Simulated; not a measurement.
## C: single-point calculation

System: C (P1, 4 atoms in the cell).
Method: DFT PBE, scalar-relativistic, plane waves, PAW, no spin polarisation.

The structure derives from an entry of the Crystallography Open Database. It belongs to a series of runs on one base structure; here: all atoms moved at random (sigma 0.3 A a component). Figures and captions count atoms from 1; the log counts them from 0 in places.

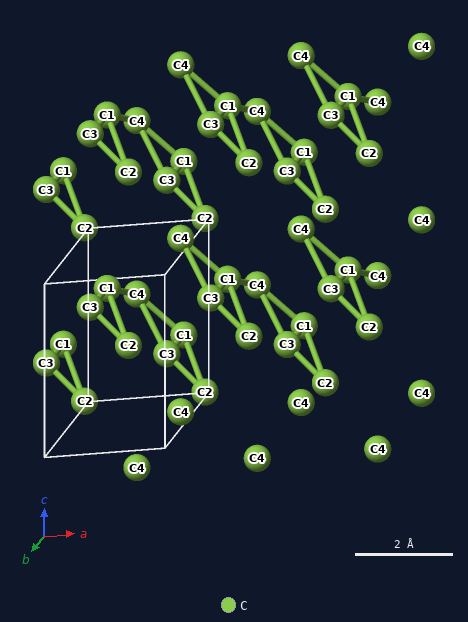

*The structure as given in the input (ball-and-stick view of the cell of the calculation, set on other vectors, repeated 3 × 2 × 2, seen at an oblique angle; atoms are numbered from 1 in the order of the input).*

Near neighbours in the crystal (not all of them lie inside the picture): C has 4 C at 0.93 to 1.71 Å; C has 2 C at 1.18 to 1.71 Å; C has 3 C at 0.93 to 1.65 Å.

Input file
```yaml
crystal:
  lattice:
    - [2.5220988435, 0.0, 0.0]
    - [-1.2610494217, 2.1842016693, 0.0]
    - [0.0, 0.0, 4.1186]
  atoms:
    - { symbol: C, position: [0.3159023905, 0.594027947, 0.1488165473] }
    - { symbol: C, position: [0.4806261581, 0.4785034523, 0.5364709163] }
    - { symbol: C, position: [0.5573084131, 0.8232740385, 0.3224989685] }
    - { symbol: C, position: [0.6461630383, 0.1041945622, 0.9922135678] }
basis:
  ecutwfc: 420
kpoints:
  mp_grid: { grid: [12, 12, 6] }
hamiltonian:
  xc: pbe
scf:
  occupations: { method: methfessel_paxton, width: 0.2 }
output:
  forces: true
  stress: true
  eigenvalues: true
```

Launched with:
```bash
dft run input.yaml --threads 1 --pin off --max-ram 2560MiB --backend cpu --events-out ev --progress --plain --runs-dir out
```

What the program printed
```
Engine: dft, x86_64-unknown-linux-gnu
Pseudopotentials: kind: paw
Pseudopotential: C, paw, valence charge 4, recommended cutoff 420 eV (normal), C.paw
Functional definition: PBE
  parameter kappa = 0.804
  parameter beta = 0.06672455060314922
  exchange = pbe_x(kappa = kappa, mu = beta*pi^2/3)
  correlation = pbe_c(beta = beta)
Crystal: 4 atoms, lattice volume = 22.688 Å³
Basis set: ecut = 420 eV, 451 PW (Γ), exchange–correlation on 36×36×60 points (8 copies of the dense FFT grid, shifted against one another)
Bands: 12, of which v1, the nominal top of the filled ones, is band 8 counted from 1 (7 counted from 0)
Symmetry: 1 space group operations
Space group: P1 (ITA 1), of the structure as read, at distance tolerance 2.8e-5 Å
k-points: 436 of 864 (time reversal used)
Non-local potential: C, projectors of the file, l = 0: 2, l = 1: 2, l = 2: 1
PAW form: soft (Blöchl's): semilocal exchange-correlation on the pseudo side does not see the compensation charge
PAW one-centre angular grid: C, 110 points (default); XC on 64 Gauss nodes
Initial density: superposition of atomic densities (neutral atoms: chi_scale 0, normalization atom), corrected by the library's trained network
Initial wavefunctions: pseudopotential atomic-orbital guess
Functional: x = pbe(κ = 0.804, μ = 0.2195149727645171), c = pbe(β = 0.06672455060314922)
SCF iter   1: F=—  HF=-977.416118 eV  |F-HF|=—  |Δ(HF+E_count)|=         —  Δρ=3.97e-2  dr2=2.19e-1  ethr=1.77e-3  ⟨swp⟩=5.4  Hψ=31534  notcnv=0
preconditioner: auto → none  [metal: Δε(μ)=0.011 eV  Ē_g=14.690 eV  σ=0.200 eV  W_gap=0.05  n_scr=2 (ndim 8)  ℏωp=31.2 eV  f_vac=0.000  D(μ)=0.67/eV (n_scr^D=2)  sad-step TF]
SCF iter   2: F=—  HF=-977.396931 eV  |F-HF|=—  |Δ(HF+E_count)|=   1.92e-2  S|Δr|=    0.00e0  Δρ=2.29e-2  dr2=9.16e-2  ethr=1.37e-3  ⟨swp⟩=1.0  Hψ=8720  notcnv=0
SCF iter   3: F=—  HF=-977.382723 eV  |F-HF|=—  |Δ(HF+E_count)|=   1.42e-2  S|Δr|=    0.00e0  Δρ=2.86e-3  dr2=1.52e-3  ethr=5.73e-4  ⟨swp⟩=2.6  Hψ=8452  notcnv=0
SCF iter   4: F=—  HF=-977.382732 eV  |F-HF|=—  |Δ(HF+E_count)|=   8.97e-6  S|Δr|=    0.00e0  Δρ=8.82e-4  dr2=2.34e-4  ethr=9.53e-6  ⟨swp⟩=2.1  Hψ=8306  notcnv=0
SCF iter   5: F=—  HF=-977.382716 eV  |F-HF|=—  |Δ(HF+E_count)|=   1.52e-5  S|Δr|=    0.00e0  Δρ=3.08e-4  dr2=2.37e-5  ethr=1.46e-6  ⟨swp⟩=2.5  Hψ=7612  notcnv=0
SCF iter   6: F=—  HF=-977.382713 eV  |F-HF|=—  |Δ(HF+E_count)|=   3.02e-6  S|Δr|=    0.00e0  Δρ=6.88e-5  dr2=1.11e-6  ethr=1.48e-7  ⟨swp⟩=2.3  Hψ=8335  notcnv=0
SCF iter   7: F=-977.382713 eV  HF=-977.382713 eV  |F-HF|=4.66e-9  |Δ(HF+E_count)|=   1.23e-7  S|Δr|=    0.00e0  Δρ=9.42e-6  dr2=1.93e-8  ethr=6.25e-10  ⟨swp⟩=6.9  Hψ=27249  notcnv=0
SCF 1 converged in 7 iterations: F = -977.382713 eV  dr2 = 1.93e-8
  greatest PAW one-centre occupation: 0.862 electrons in one spin orbital (limit 2), on the C atom at site 2 (counted from 0), in its partial waves of l = 1
```

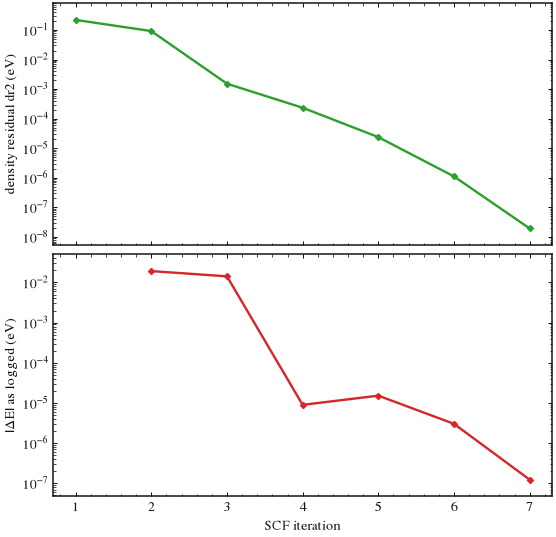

*Convergence of the self-consistent field: density residual dr2 and size of the energy change against the SCF iteration.*

The residual falls at every step.

```
SCF converged after 7 iterations
Stability not checked: this state was not tested for a lower state beside it, because cold or Methfessel-Paxton smearing, or corrected tetrahedra, fill the levels in a way that the test cannot read (fill_not_monotonic; see scf.lower_state_search)
Free energy (F): -977.382713 eV
Harris-Foulkes:  -977.382713 eV  (|F-HF|=4.66e-9)
Internal energy: -977.383158 eV  (E = F + TS)
E sigma→0 (E₀):  -977.382825 eV
Entropy (-TS):   0.000445 eV (0.111 meV/atom)
Fermi energy:    13.384173 eV
--- Per-component energies (eV) ---
  E_band       = 45.688416
  E_kinetic    = 403.369360
  E_local      = -471.204141  (includes V_loc(G=0)·N_el)
  E_nonlocal   = 132.065150
  E_hartree    = 131.894158
  E_xc         = -200.957132
  E_vxc        = -249.366489  (∫ρ·V_xc dr)
  E_paw        = -402.181101  (= ΣΔE_a)
  E_vpaw       = -32.965084  (= ΣTr[D̂ρ^β])
  E_aug_tail   = 0.000038  (compensation charges beyond the density's cutoff)
  E_ewald      = -570.369490
  E_smearing   = 0.000445  (= −TS)
  E_closure    = -0.000000  (closes the sum)
  Σ components = -977.382713   (vs F -977.382713, Δ=0.00e0)
--- Forces (eV/Å), atoms counted from 1 ---
  atom   1  C    -27.25411834   -44.86616890   -65.12323524
  atom   2  C      4.70829715    -6.89503969    13.19766372
  atom   3  C     21.23239963    44.92778480    55.67027852
  atom   4  C      1.31335932     6.83324430    -3.74487204
  max |Σ_I F_I| component: 1.79e-4 eV/Å
--- Stress (GPa, compression-positive) ---
      115.678425      70.267760     144.864375
       70.267764     280.197138     119.902360
      144.864365     119.902366     464.552969
  P = ⅓ Tr σ = 286.8095 GPa (2868.095 kbar)
--- Band table (eV; the first three rows and the last of 436) ---
  k-point 0: bands = ["-12.3820", "-4.6705", "-0.0738", "5.8892", "6.9692", "8.1249", "11.5514", "14.2081", "15.7650", "17.1347", "18.4752", "20.8641"]
  k-point 1: bands = ["-12.3516", "-4.9560", "0.4433", "5.5434", "7.1008", "8.1733", "11.6216", "14.2382", "15.5685", "16.9793", "18.3153", "21.0817"]
  k-point 2: bands = ["-12.2887", "-5.4327", "1.5440", "4.7736", "7.2582", "8.3322", "11.7367", "14.2339", "15.0598", "16.9296", "17.9964", "21.4030"]
  k-point 435: bands = ["-9.2586", "-4.6488", "-0.6849", "3.6123", "4.6631", "6.1886", "9.0856", "12.0823", "14.7131", "14.8027", "17.5301", "18.4355"]
```

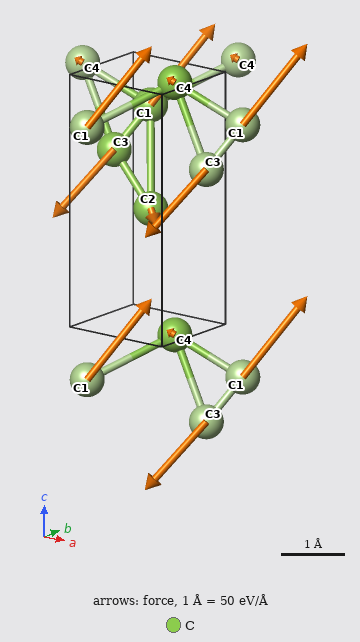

*Forces on the atoms as orange arrows (ball-and-stick view of the cell of the calculation, set on other vectors, seen slightly off an axis; neighbours outside the cell are drawn fainter; atoms are numbered from 1 in the order of the input).*

The largest act on C1 (83.65 eV/Å); C3 (74.62 eV/Å). The geometry is not a stationary point of this energy.

Key numbers

```json
{"quantity": "outcome", "value": "converged"}
{"quantity": "space group (tolerance 0.01 Å)", "value": "P1 (1)"}
{"quantity": "electrons treated", "value": "16"}
{"quantity": "free energy", "value": "−977.3827 eV"}
{"quantity": "Fermi energy", "value": "13.384 eV"}
{"quantity": "gap on the k-point mesh", "value": "none (metallic)"}
{"quantity": "pressure", "value": "286.81 GPa"}
{"quantity": "largest force (length of the vector)", "value": "83.647 eV/Å"}
{"quantity": "hardware", "value": "1 thread of Intel Xeon @ 2.50GHz (Skylake/Cascade Lake), 189 GiB of memory available, shared host"}
{"quantity": "wall time", "value": "28 s"}
{"quantity": "peak memory", "value": "0.43 GiB"}
```
